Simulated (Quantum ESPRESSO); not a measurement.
# The band structure of SiC

Moissanite 3C (SiC), cubic, space group F4̄3m (No. 216); a = 4.358 Å. The bands below were taken from a PBE calculation by Quantum ESPRESSO (a plane-wave cutoff of 1007 eV). Dots are the computed points. Zero is the top of the valence band.

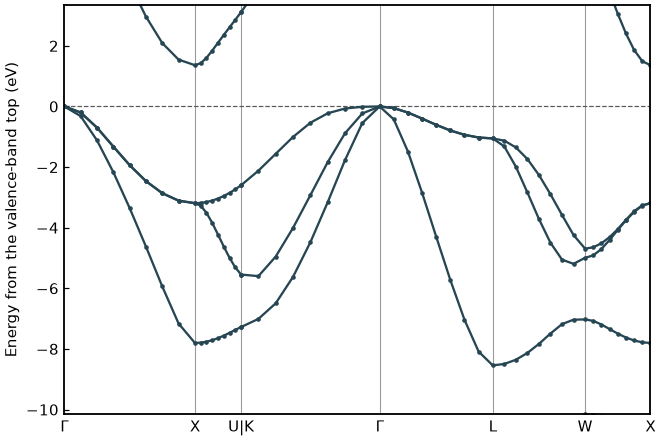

On the lines shown, the highest filled state is at Γ, the lowest empty one at X. The gap between them is 1.36 eV and indirect; the smallest vertical gap is 4.55 eV, at X. The uppermost set of filled bands, three in number, spans 8.5 eV on these lines. Gaps from PBE tend to fall short of measured ones, often by a third or more.

| point | highest filled (eV) | lowest empty (eV) | difference (eV) |
| --- | --- | --- | --- |
| Γ | 0.00 | 6.22 | 6.22 |
| X | −3.19 | 1.36 | 4.55 |
| U | −2.60 | 3.11 | 5.71 |
| K | −2.60 | 3.11 | 5.71 |
| L | −1.05 | 5.43 | 6.49 |
| W | −4.69 | 5.21 | 9.91 |

Some of these levels lie outside the frame of the plot.

Wall times in the study that this comes from, which may hold more runs than are used here (Quantum ESPRESSO's pw.x, PBE, SiC, 2 atoms, cutoff 74 Ry), all on 4 MPI ranks of Arm Neoverse V2, shared host:

| run | k-mesh | wall time |
| --- | --- | --- |
| SCF | 8×8×8 | 1.8 s |
| bands at fixed density | – | 1.4 s |

Each time is that of one step. Some steps read the files of earlier runs, which need not all be listed here.

[This study's Quantum ESPRESSO runs used version 7.5.]
